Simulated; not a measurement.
# Charge state +1 of C_i (6-fold void) in SiC (P6_3mc)

How does the lattice of SiC (P6_3mc) respond to C_i (6-fold void) at charge +1, and which states lie at the filling edge? The model is a cell of 108 host atoms with 1 C put in.

Calculated with an electronic-structure code; plane-wave PAW DFT, r2SCAN and PBEsol; relaxation and single points of a defect supercell at fixed charge in a uniform background.

## 1. Starting point

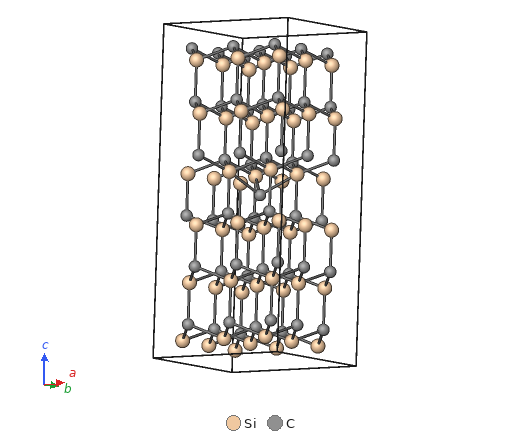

The cell as given, slightly off an axis (silicon light orange, carbon grey).

The cell holds 109 atoms: 54 Si and 55 C. Cell: a = 9.236 Å, b = 9.236 Å, c = 15.108 Å, α = 90.0°, β = 90.0°, γ = 120.0°. It derives from SiC (space group P6_3mc). Nearest the centre at fractional (0.111, 0.222, 0.437): C109 at 0.00 Å, Si5 at 2.01 Å, Si53 at 2.01 Å, Si17 at 2.01 Å, C8 at 2.01 Å, C56 at 2.01 Å, C20 at 2.01 Å, Si74 at 2.37 Å. The cell carries charge +1.

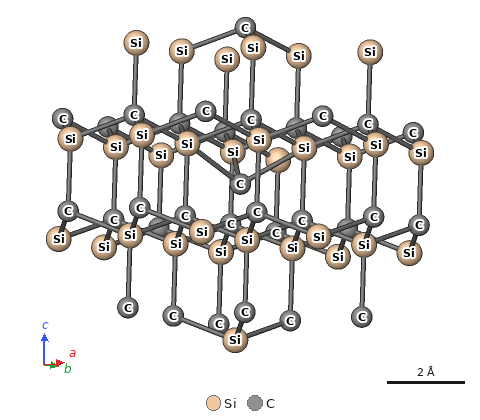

The atoms within 5 Å of the centre.

Known beforehand: the electronic dielectric constant, (7.09, 7.09, 7.35), and the static one, (10.43, 10.43, 10.95), computed on the host (DFPT, PBEsol, on the r2SCAN cell), and a cell off the functional's own equilibrium shifts the ionic part.

The cell's shortest repeat is 9.2 Å.

The total moment is held at 1 μB.

## 2. Relaxing the atoms, r2SCAN

Random displacements of about 0.05 Å break the site symmetry at the start, so that the relaxation can reach a distorted minimum if there is one. Forces are taken at one point at (¼, ¼, ¼). The cell holds 1 electron fewer than the neutral one, with a uniform background that keeps it neutral on the whole. The electron count is odd, so at least one spin is unpaired; this run locks the moment at 1 μB.

Contents of qp1_M1.relax/input.yaml:

```yaml
crystal:
  lattice:
    - [9.23599493, 0.0, 0.0]
    - [-4.61799746, 7.99860624, 0.0]
    - [0.0, 0.0, 15.1078644]
  atoms:
    - { symbol: Si, position: [0.11111111, 0.22222222, 0.8329854] }
    - { symbol: Si, position: [0.22222222, 0.11111111, 0.3329854] }
    - { symbol: Si, position: [0.22222222, 0.11111111, 0.66650102] }
    - { symbol: Si, position: [0.11111111, 0.22222222, 0.16650102] }
    - { symbol: Si, position: [0.0, 0.0, 0.49972248] }
[... 2 atom lines left out ...]
    - { symbol: C, position: [0.0, 0.0, 0.37436694] }
    - { symbol: C, position: [0.11111111, 0.22222222, 0.70799668] }
    - { symbol: C, position: [0.22222222, 0.11111111, 0.20799668] }
    - { symbol: C, position: [0.22222222, 0.11111111, 0.54152848] }
[... 2 atom lines left out ...]
    - { symbol: Si, position: [0.22222222, 0.44444444, 0.3329854] }
    - { symbol: Si, position: [0.22222222, 0.44444444, 0.66650102] }
[... 1 atom line left out ...]
    - { symbol: Si, position: [0.0, 0.33333333, 0.49972248] }
[... 2 atom lines left out ...]
    - { symbol: C, position: [0.0, 0.33333333, 0.37436694] }
[... 1 atom line left out ...]
    - { symbol: C, position: [0.22222222, 0.44444444, 0.20799668] }
    - { symbol: C, position: [0.22222222, 0.44444444, 0.54152848] }
[... 2 atom lines left out ...]
    - { symbol: Si, position: [0.22222222, 0.77777778, 0.3329854] }
[... 2 atom lines left out ...]
    - { symbol: Si, position: [0.0, 0.66666667, 0.49972248] }
[... 2 atom lines left out ...]
    - { symbol: C, position: [0.0, 0.66666667, 0.37436694] }
[... 2 atom lines left out ...]
    - { symbol: C, position: [0.22222222, 0.77777778, 0.54152848] }
[... 2 atom lines left out ...]
    - { symbol: Si, position: [0.55555556, 0.11111111, 0.3329854] }
[... 2 atom lines left out ...]
    - { symbol: Si, position: [0.33333333, 0.0, 0.49972248] }
[... 2 atom lines left out ...]
    - { symbol: C, position: [0.33333333, 0.0, 0.37436694] }
[... 2 atom lines left out ...]
    - { symbol: C, position: [0.55555556, 0.11111111, 0.54152848] }
[... 2 atom lines left out ...]
    - { symbol: Si, position: [0.55555556, 0.44444444, 0.3329854] }
[... 2 atom lines left out ...]
    - { symbol: Si, position: [0.33333333, 0.33333333, 0.49972248] }
[... 2 atom lines left out ...]
    - { symbol: C, position: [0.33333333, 0.33333333, 0.37436694] }
[... 2 atom lines left out ...]
    - { symbol: C, position: [0.55555556, 0.44444444, 0.54152848] }
[... 2 atom lines left out ...]
    - { symbol: Si, position: [0.55555556, 0.77777778, 0.3329854] }
[... 2 atom lines left out ...]
    - { symbol: Si, position: [0.33333333, 0.66666667, 0.49972248] }
[... 2 atom lines left out ...]
    - { symbol: C, position: [0.33333333, 0.66666667, 0.37436694] }
[... 2 atom lines left out ...]
    - { symbol: C, position: [0.55555556, 0.77777778, 0.54152848] }
[... 2 atom lines left out ...]
    - { symbol: Si, position: [0.88888889, 0.11111111, 0.3329854] }
    - { symbol: Si, position: [0.88888889, 0.11111111, 0.66650102] }
[... 1 atom line left out ...]
    - { symbol: Si, position: [0.66666667, 0.0, 0.49972248] }
[... 2 atom lines left out ...]
    - { symbol: C, position: [0.66666667, 0.0, 0.37436694] }
[... 1 atom line left out ...]
    - { symbol: C, position: [0.88888889, 0.11111111, 0.20799668] }
    - { symbol: C, position: [0.88888889, 0.11111111, 0.54152848] }
[... 2 atom lines left out ...]
    - { symbol: Si, position: [0.88888889, 0.44444444, 0.3329854] }
[... 2 atom lines left out ...]
    - { symbol: Si, position: [0.66666667, 0.33333333, 0.49972248] }
[... 2 atom lines left out ...]
    - { symbol: C, position: [0.66666667, 0.33333333, 0.37436694] }
[... 2 atom lines left out ...]
    - { symbol: C, position: [0.88888889, 0.44444444, 0.54152848] }
[... 2 atom lines left out ...]
    - { symbol: Si, position: [0.88888889, 0.77777778, 0.3329854] }
[... 2 atom lines left out ...]
    - { symbol: Si, position: [0.66666667, 0.66666667, 0.49972248] }
[... 2 atom lines left out ...]
    - { symbol: C, position: [0.66666667, 0.66666667, 0.37436694] }
[... 2 atom lines left out ...]
    - { symbol: C, position: [0.88888889, 0.77777778, 0.54152848] }
[... 1 atom line left out ...]
    - { symbol: C, position: [0.111111, 0.222222, 0.437048] }
  host:
    repeats: [3, 3, 1]
    atoms:
      - { symbol: Si, position: [0.33333333, 0.66666667, 0.8329854] }
      - { symbol: Si, position: [0.66666667, 0.33333333, 0.3329854] }
      # ... 10 more atoms of the perfect host
total_charge: 1
basis:
  ecutwfc: 500
  xc_grid: 2
hamiltonian:
  xc: r2scan
  pseudopotentials: { kind: paw, paw: { folder: soft_1 } }
kpoints:
  mp_grid: { grid: [1, 1, 1], shift: [0.25, 0.25, 0.25] }
magnetization:
  spin_polarized: true
  initial_magnetization: 1
  spin_locking: { lock_magnetization: hard }
scf:
  occupations: { method: fixed }
  max_iter: 80
output:
  forces: true
  charged_corrections:
    epsilon: [7.09, 7.09, 7.35]
    static_epsilon: [10.43, 10.43, 10.95]
    defect_position: [0.111111, 0.222222, 0.437048]
relax:
  f_tol: 0.02
  max_steps: 80
  random_displacement: { amplitude: 0.05, seed: 8855 }
checkpoint:
  write: "../qp1_M1.relax.run"
  compress: false
  write_wavefunctions: true
  write_every: 100000
```

Command:

```
dft run input.yaml --threads 4 --pin off --max-ram 15073MiB --backend cpu --events-out ev --progress --plain --runs-dir out
```

Numbers of over 12 decimals in the logs are rounded to 6 here.

The log of the run:

```text
[... repeated set-up lines and file paths are left out, and long positions are rounded to six places ...]
Warning: This run holds its total moment fixed (magnetization.spin_locking.lock_magnetization: hard) and mixes its density by anderson or broyden (scf.mixing.algorithm, typed or taken by auto). [...]
Engine: dft, aarch64-unknown-linux-gnu
Pseudopotentials: kind: paw
Pseudopotential: Si, paw, valence charge 4, recommended cutoff 500 eV (meta_gga), soft_1/Si.paw
Pseudopotential: C, paw, valence charge 4, recommended cutoff 500 eV (meta_gga), soft_1/C.paw
Functional definition: r2SCAN
  parameter k0 = 0.174
  parameter k1 = 0.065
  parameter a1 = 4.9479
  exchange = r2scan_x(k0 = k0, k1 = k1, a1 = a1)
  correlation = r2scan_c
Crystal: 109 atoms, lattice volume = 1116.095 Å³
Basis set: ecut = 500 eV, 28399 PW (Γ), exchange–correlation on 144×144×240 points (8 copies of the dense FFT grid, shifted against one another)
Bands: 327, of which v1, the nominal top of the filled ones, is band 218 counted from 1 (217 counted from 0)
Symmetry: 1 space group operations
k-points: 1
Non-local potential: Si, projectors of the file, l = 0: 2, l = 1: 2, l = 2: 1
Non-local potential: C, projectors of the file, l = 0: 2, l = 1: 2, l = 2: 1
PAW form: soft (Blöchl's): semilocal exchange-correlation on the pseudo side does not see the compensation charge
PAW frozen core: Si, regenerated for the run's functional (the file was generated under x = pbe(κ = 0.804, μ = 0.219515), c = pbe(β = 0.066725))
PAW frozen core: C, regenerated for the run's functional (the file was generated under x = pbe(κ = 0.804, μ = 0.219515), c = pbe(β = 0.066725))
PAW one-centre angular grid: Si, 302 points (default); XC on 160 Gauss nodes
PAW one-centre angular grid: C, 302 points (default); XC on 219 of its mesh's 2255 points in the sphere
Initial density: superposition of atomic densities (chi_scale 0.1, normalization cell)
Starting moments: Σ|m| = 1 μB on 109 of 109 sites
Initial wavefunctions: pseudopotential atomic-orbital guess
Functional: x = r2scan, c = r2scan; τ floored in thin density (d = 2e-4 eV/Å³)
SCF iter   1: F=—  HF=-48458.058863 eV  |F-HF|=—  |Δ(HF+E_count)|=         —  Δρ=7.25e-2 (↑7.23e-2 ↓7.25e-2)  dr2=2.90e2  dr2_τ=7.48e0  dr2_m=1.54e-1  M=1.000 μB ∫|m|=1.010 μB  β_m=1.20  ethr=3.10e-3  ⟨swp⟩=5.0  Hψ=2242  notcnv=0  defer=214
preconditioner: auto → Resta (q_TF=auto, 2.332 Å⁻¹)  ε∞=3.9  [insulator: Δε(μ)=0.137 eV  Ē_g=13.716 eV  n_scr=244 (ndim 8)  ℏωp=23.2 eV  f_vac=0.000  ε∞_Penn≈3.9]
spin=Collinear: Resta preconditioning applied to the charge; magnetization (m = ρ↑ − ρ↓) channel mixes plain (no charge-response kernel on spin).
SCF iter   2: F=—  HF=-48400.996054 eV  |F-HF|=—  |Δ(HF+E_count)|=    5.71e1  Δρ=4.21e-2 (↑4.21e-2 ↓4.20e-2)  dr2=9.43e1  dr2_τ=4.01e-1  dr2_m=2.31e-2  M=1.000 μB ∫|m|=1.131 μB  β_m=1.20  ethr=3.10e-3  ⟨swp⟩=3.0  Hψ=1124  notcnv=0  defer=214  κ⁻¹=1.0e0(r=1)
SCF iter   3: F=—  HF=-48383.452506 eV  |F-HF|=—  |Δ(HF+E_count)|=    1.75e1  Δρ=1.60e-2 (↑1.59e-2 ↓1.60e-2)  dr2=7.98e0  dr2_τ=3.70e-2  dr2_m=1.20e-2  M=1.000 μB ∫|m|=1.261 μB  β_m=1.20  ethr=3.10e-3  ⟨swp⟩=3.0  Hψ=1015  notcnv=0  defer=215  κ⁻¹=6.2e-2(r=2)
SCF iter   4: F=—  HF=-48384.282581 eV  |F-HF|=—  |Δ(HF+E_count)|=   8.30e-1  Δρ=1.05e-2 (↑1.05e-2 ↓1.05e-2)  dr2=2.82e0  dr2_τ=1.51e-2  dr2_m=2.79e-3  M=1.000 μB ∫|m|=1.212 μB  β_m=1.20  ethr=1.83e-3  ⟨swp⟩=3.0  Hψ=1109  notcnv=0  defer=215  κ⁻¹=3.8e-3(r=3)
SCF iter   5: F=—  HF=-48384.755248 eV  |F-HF|=—  |Δ(HF+E_count)|=   4.73e-1  Δρ=1.92e-3 (↑1.56e-3 ↓1.92e-3)  dr2=1.13e-1  dr2_τ=1.16e-3  dr2_m=2.39e-3  M=1.000 μB ∫|m|=1.170 μB  β_m=1.20  ethr=6.49e-4  ⟨swp⟩=3.0  Hψ=894  notcnv=0  defer=215  κ⁻¹=1.4e-4(r=4)
SCF iter   6: F=—  HF=-48384.772752 eV  |F-HF|=—  |Δ(HF+E_count)|=   1.75e-2  Δρ=8.44e-4 (↑7.32e-4 ↓8.44e-4)  dr2=2.00e-2  dr2_τ=2.09e-4  dr2_m=7.53e-4  M=1.000 μB ∫|m|=1.176 μB  β_m=1.20  ethr=2.59e-5  ⟨swp⟩=3.5  Hψ=1004  notcnv=0  defer=215  κ⁻¹=8.9e-5(r=5)
SCF iter   7: F=—  HF=-48384.779707 eV  |F-HF|=—  |Δ(HF+E_count)|=   6.95e-3  Δρ=5.09e-4 (↑5.09e-4 ↓4.97e-4)  dr2=7.26e-3  dr2_τ=4.97e-5  dr2_m=2.48e-4  M=1.000 μB ∫|m|=1.175 μB  β_m=1.20  ethr=4.60e-6  ⟨swp⟩=3.0  Hψ=893  notcnv=0  defer=215  κ⁻¹=1.6e-5(r=6)
SCF iter   8: F=—  HF=-48384.781124 eV  |F-HF|=—  |Δ(HF+E_count)|=   1.42e-3  Δρ=2.91e-4 (↑2.91e-4 ↓2.60e-4)  dr2=2.18e-3  dr2_τ=1.46e-5  dr2_m=3.17e-5  M=1.000 μB ∫|m|=1.172 μB  β_m=1.20  ethr=1.67e-6  ⟨swp⟩=3.0  Hψ=996  notcnv=0  defer=215  κ⁻¹=4.4e-6(r=7)
SCF iter   9: F=—  HF=-48384.781584 eV  |F-HF|=—  |Δ(HF+E_count)|=   4.60e-4  Δρ=1.72e-4 (↑1.50e-4 ↓1.72e-4)  dr2=6.33e-4  dr2_τ=3.58e-6  dr2_m=6.51e-6  M=1.000 μB ∫|m|=1.173 μB  β_m=1.20  ethr=5.01e-7  ⟨swp⟩=2.0  Hψ=889  notcnv=0  defer=215  κ⁻¹=1.9e-6(r=8)
SCF iter  10: F=—  HF=-48384.781901 eV  |F-HF|=—  |Δ(HF+E_count)|=   3.17e-4  Δρ=7.03e-5 (↑5.83e-5 ↓7.03e-5)  dr2=1.01e-4  dr2_τ=8.30e-7  dr2_m=5.78e-6  M=1.000 μB ∫|m|=1.172 μB  β_m=1.20  ethr=1.46e-7  ⟨swp⟩=2.0  Hψ=889  notcnv=0  defer=215  κ⁻¹=6.8e-7(r=8)
[...]
relax step   8: F+E_penalty+E_count = -48390.30334967 eV  Δ(F+E_penalty+E_count) = -1.213e-3 eV  max|allowed force component| = 3.691e-2 eV/Å  Δτ_max = 0.0066 Å  (8 SCF iters, accepted)
[...]
relax step   9: F+E_penalty+E_count = -48390.30377713 eV  Δ(F+E_penalty+E_count) = -4.275e-4 eV  max|allowed force component| = 8.253e-3 eV/Å  Δτ_max = 0.0020 Å  (8 SCF iters, accepted)
NSCF: frozen V_eff on 1 k-points
the band table was solved once a step of the walk had ended and its energy, with any forces and stress, was formed, with the checks that follow a solve (3392 applications of the Hamiltonian). They found nothing against the state; [...]
iter 1 solved again at ethr=1.27e-12 eV; its pass at ethr=3.10e-3 eV (dr2=5.54e-9 eV) is discarded
SCF iter   1: F=—  HF=-48390.303777 eV  |F-HF|=—  |Δ(HF+E_count)|=         —  Δρ=4.02e-7 (↑3.96e-7 ↓4.02e-7)  dr2=5.53e-9  dr2_τ=3.18e-11  dr2_m=3.88e-11  M=1.000 μB ∫|m|=1.212 μB  β_m=1.20  ethr=1.27e-12  ⟨swp⟩=3.0  Hψ=2378  notcnv=0
SCF iter   2: F=-48390.303777 eV  HF=-48390.303777 eV  |F-HF|=1.24e-9  |Δ(HF+E_count)|=  9.90e-10  Δρ=2.93e-7 (↑2.93e-7 ↓2.92e-7)  dr2=2.95e-9  dr2_τ=1.54e-11  dr2_m=1.85e-12  M=1.000 μB ∫|m|=1.212 μB  ethr=1.27e-12  ⟨swp⟩=2.0  Hψ=1097  notcnv=0
SCF 10 converged in 2 iterations: F = -48390.303777 eV  dr2 = 2.95e-9
NSCF: frozen V_eff on 1 k-points
the band table was solved once a step of the walk had ended and its energy, with any forces and stress, was formed, with the checks that follow a solve (2110 applications of the Hamiltonian). They found nothing against the state; [...]
SCF converged after 2 iterations
Stability not checked: this state was not tested for a lower state beside it, because the mixer in use, unlike msr1, does not test its closes by its own steps (another_mixer; see scf.mixing.algorithm and scf.lower_state_search)
Magnetization: 1.0000 μB (218.0000 up, 217.0000 down)
Absolute magnetization: 1.2147 μB (∫|ρ↑−ρ↓|, with the PAW one-centre terms)
Spin contamination: 0.0094 ħ² per cell (⟨S²⟩ above its minimum at these occupations)
Per-site moments (μB) at R_I (Å): [(-4.462869949607184e-5, 0.775478), (0.00268398, 0.746941), (0.00655336, 0.766397), [... 106 left out ...]
Free energy (F): -48390.303777 eV
Harris-Foulkes:  -48390.303777 eV  (|F-HF|=1.24e-9)
Internal energy: -48390.303777 eV  (E = F + TS)
E sigma→0 (E₀):  -48390.303777 eV
Fermi energy:    10.322532 (↑ 10.322532, ↓ 9.604108) eV
--- Per-component energies (eV) ---
  E_band       = 1392.579995
  E_kinetic    = 7289.705406
  E_local      = -5254.781131  (includes V_loc(G=0)·N_el)
  E_nonlocal   = 2399.869476
  E_hartree    = 1792.681377
  E_xc         = -5516.509783
  E_vxc        = -6415.277567  (∫ρ·V_xc dr)
  E_paw        = -33574.610829  (= ΣΔE_a)
  E_vpaw       = -511.260480  (= ΣTr[D̂ρ^β])
  E_aug_tail   = 0.000801  (compensation charges beyond the density's cutoff)
  E_vtau       = 298.960796  (kinetic-family band-sum trace: ∫τ·v_τ [+ j·A + Jᵃ·Aᵃ] dr)
  E_ewald      = -15521.169143
  E_core_change = -5.489951  (= ΣΔE_core)
  E_smearing   = -0.000000  (= −TS)
  E_closure    = -0.000000  (closes the sum)
  E_deformation_potential = 18.190943  (in the stress; not in F)
  Σ components = -48390.303777   (vs F -48390.303777, Δ=0.00e0)
--- Forces (eV/Å), atoms counted from 1 ---
  atom   1  Si     0.00014723     0.00018444    -0.00031412
  atom   2  Si     0.00271916    -0.00037726    -0.00245261
  [... 2 atoms left out ...]
  atom   5  Si     0.00227847     0.00814593     0.00139970
  [... 2 atoms left out ...]
  atom   8  C      0.00824618    -0.00042914    -0.00609586
  [... 5 atoms left out ...]
  atom  14  Si    -0.00103957    -0.00239603     0.00147034
  [... 2 atoms left out ...]
  atom  17  Si    -0.00357195     0.00201538    -0.00172904
  [... 2 atoms left out ...]
  atom  20  C     -0.00391500     0.00134195    -0.00002630
  [... 32 atoms left out ...]
  atom  53  Si    -0.00502796    -0.00453853    -0.00453039
  [... 2 atoms left out ...]
  atom  56  C      0.00172290    -0.00685516    -0.00013926
  [... 17 atoms left out ...]
  atom  74  Si    -0.00088113     0.00589456     0.00002036
  [... 34 atoms left out ...]
  atom 109  C     -0.00293805     0.00010898     0.00686193
  max |Σ_I F_I| component: 4.60e-2 eV/Å
--- Charged-cell corrections in eV (Makov–Payne, q = +1.000 e, ε = [10.430, 10.430, 10.950]) ---
  F (periodic)     = -48390.303777  (uncorrected; the corrections below are reported, never added to it)
  E_corr1          = +0.166523  (monopole, q²α_M/2ε̄L, of the cell on which ε is isotropic)
  F Makov-Payne    = -48390.137254  (F + E_corr1; no measured alignment; for a localised charge, not one spread in a band: unchecked)
  no potential alignment in this run, which stands beside a crystal: run the host's input off dft write-host-input, and read the two finished runs by dft place-levels (neither reads a slab, a wire or a sheet, whose cell leaves a vacuum)
--- Band table (eV) ---
  k-point 0 ↑: bands = ["-8.4517", "-6.3183", "-6.0582", "-5.9294", [... 319 left out ...] "18.1786", "18.2278", "18.2355", "18.2788"]
  k-point 0 ↓: bands = ["-8.0727", "-6.3030", "-6.0505", "-5.9203", [... 319 left out ...] "18.1878", "18.2368", "18.2445", "18.2908"]
--- Relaxed structure (9 steps of the walk, 8 accepted, 0 SCFs on fresh bases) ---
  F+E_penalty+E_count = -48390.30377713 eV   max|allowed force component| = 8.253e-3 eV/Å
  atoms:
    - { symbol: Si, position: [0.111363, 0.221939, 0.833545] }
    - { symbol: Si, position: [0.232586, 0.100985, 0.323748] }
    [... 2 atoms left out ...]
    - { symbol: Si, position: [0.004827, 0.005757, 0.505391] }
    [... 2 atoms left out ...]
    - { symbol: C, position: [0.004824, 0.012973, 0.373662] }
    [... 5 atoms left out ...]
    - { symbol: Si, position: [0.216490, 0.451838, 0.330271] }
    [... 2 atoms left out ...]
    - { symbol: Si, position: [0.000967, 0.332573, 0.498858] }
    [... 2 atoms left out ...]
    - { symbol: C, position: [-0.005591, 0.339393, 0.372738] }
    [... 32 atoms left out ...]
    - { symbol: Si, position: [0.326574, 0.327930, 0.505345] }
    [... 2 atoms left out ...]
    - { symbol: C, position: [0.321511, 0.329684, 0.372774] }
    [... 17 atoms left out ...]
    - { symbol: Si, position: [0.882117, 0.117211, 0.330518] }
    [... 34 atoms left out ...]
    - { symbol: C, position: [0.146041, 0.190407, 0.412639] }
```

It took 10 min on 4 threads of Arm Neoverse V2, shared host; peak memory 5.3 GiB; 41 min of CPU time.

Relaxation path:

| step | energy less that of the first step (eV) | largest force component (eV/Å) |
| --- | --- | --- |
| 1 | 0.0000 | 2.7508 |
| 2 | -3.2526 | 1.9313 |
| 3 | -4.7057 | 1.8456 |
| 4 | -5.3804 | 0.5833 |
| 5 | -5.4949 | 0.3487 |
| 6 | -5.4299 | 0.5707 |
| 7 | -5.5202 | 0.0787 |
| 8 | -5.5214 | 0.0369 |
| 9 | -5.5218 | 0.0083 |

Relaxation step 6 was tried and not accepted.

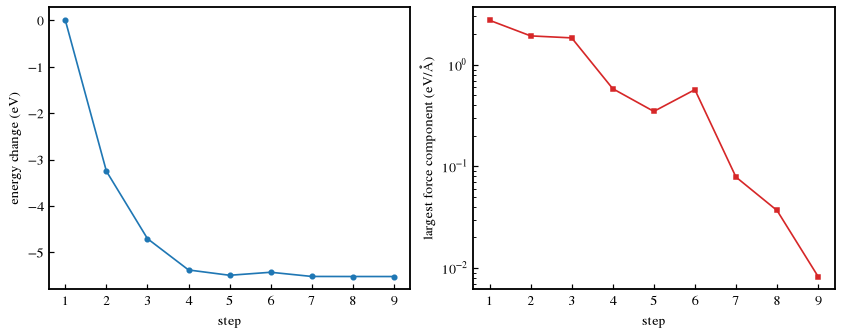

Energy and largest force along the relaxation.

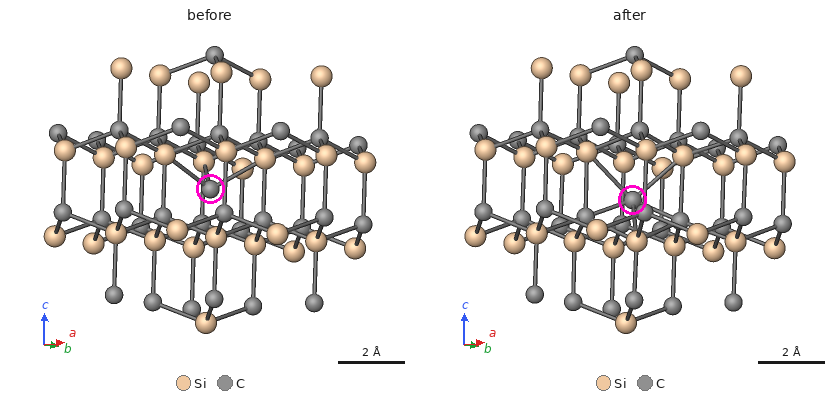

Before and after: the atoms that start within 5 Å of the centre. C109, which moves most, is ringed if it is among them.

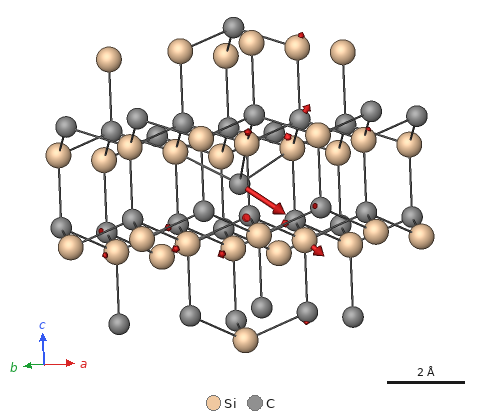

Displacements in the relaxation from the typed sites near the centre, exaggerated; the longest in the cell stands for 0.65 Å.

The atoms that moved most (Å, from the sites as typed, ahead of the random displacement):

| atom | dx | dy | dz | length |
| --- | --- | --- | --- | --- |
| C109 | 0.470 | -0.255 | -0.368 | 0.649 |
| Si2 | 0.143 | -0.082 | -0.138 | 0.215 |
| C11 | 0.068 | -0.042 | 0.105 | 0.132 |
| Si14 | -0.087 | 0.058 | -0.040 | 0.112 |
| Si74 | -0.090 | 0.048 | -0.036 | 0.109 |
| C8 | -0.015 | 0.103 | -0.009 | 0.105 |
| Si53 | -0.037 | -0.044 | 0.086 | 0.104 |
| Si5 | 0.018 | 0.045 | 0.087 | 0.100 |

The largest force component ends at 0.0083 eV/Å, within the tolerance of 0.02 eV/Å. The energy fell by 5.52 eV, counted from the randomly displaced start.

Neighbours of C109 at the end:

| atom | distance (Å) |
| --- | --- |
| C56 | 1.600 |
| C8 | 1.611 |
| Si2 | 1.945 |
| Si53 | 2.058 |
| Si5 | 2.085 |
| C11 | 2.441 |
| C20 | 2.479 |
| Si14 | 2.496 |
| Si74 | 2.508 |

Among the atoms that came to bonding distance: C8–C109 1.61 Å (from 2.01); C56–C109 1.60 Å (from 2.01).

(Continued in part 2 of 2.)

[Logs are printed without paths, hosts, clocks, repeated set-up lines and the standing remarks that a program may print on its own settings, such as how far it seeks lower states.]

[Hosts, paths, dates, database ids (printed as entryN), source tags and the programs' standing remarks are cut or masked in the printed files.]

[A defect's name tells the site on which it was built; relaxed atoms can leave that site.]

[For some hosts the program warned that the k-mesh of the response run may be too coarse for force constants and the static dielectric constant; such warnings are not shown here.]
